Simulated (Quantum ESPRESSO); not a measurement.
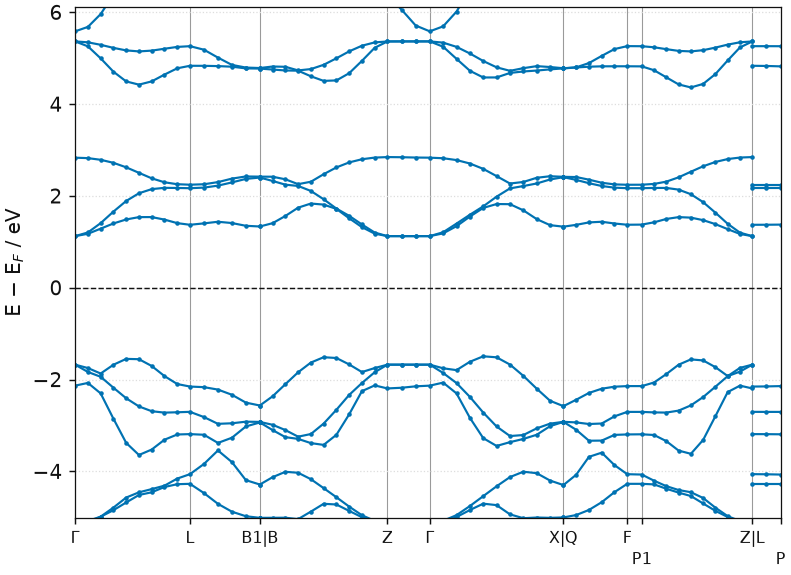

Band structure. Energies are counted from the Fermi level. The path has few k points, so lines between them are rough.

What lattice type does the k path imply?

Answer. A rhombohedral lattice: the path Γ–L–B1|B–Z–Γ–X|Q–F–P1–Z|L–P runs through the special points of its Brillouin zone.

System: TiO2, space group R-3m (No. 166), 3 atoms in the primitive cell.

```cif
data_structure
_symmetry_space_group_name_H-M 'P 1'
_symmetry_Int_Tables_number 1
_cell_length_a 7.1924
_cell_length_b 7.1924
_cell_length_c 7.1924
_cell_angle_alpha 24.032
_cell_angle_beta 24.032
_cell_angle_gamma 24.032
_cell_volume 54.22
loop_
_atom_site_label
_atom_site_type_symbol
_atom_site_fract_x
_atom_site_fract_y
_atom_site_fract_z
_atom_site_occupancy
Ti1 Ti 0.00000 0.00000 0.00000 1
O1 O 0.37953 0.37953 0.37953 1
O2 O 0.62047 0.62047 0.62047 1
```

Method: LDA, GBRV 1.5 LDA, no spin polarisation, no spin-orbit coupling, 6×6×6 k mesh, 612 eV cutoff, Fermi-Dirac smearing of 0.05 eV (Quantum ESPRESSO 7.5).

Read off the fundamental gap and say whether it is direct.

Answer. The material is gapped. The gap along this path is 2.62 eV and indirect, from the valence-band top between Γ and X to the conduction-band bottom at Γ; the smallest direct gap is 2.80 eV, at Γ.

What are the direct gaps at Z, F and P?

Answer. The direct gaps are 2.80 eV at Z, 3.51 eV at F and 3.52 eV at P.

How much do the top valence band and the lowest conduction band disperse along the path?

Answer. The top valence band spans 1.1 eV and the lowest conduction band 0.7 eV.

LDA, GGA and most meta-GGA functionals understate gaps. The cell is at −7 GPa in this functional. The usual form of TiO2 is rutile or anatase. In reduced coordinates of the cell that was run, L is (0.5, 0, 0), B1 is (0.5, 0.177, −0.177), B is (0.823, 0.5, 0.177), Z is (0.5, 0.5, 0.5), X is (0.338, 0, −0.338), Q is (0.662, 0.338, 0), F is (0.5, 0.5, 0), P1 is (0.662, 0.662, 0.177) and P is (0.823, 0.338, 0.338).
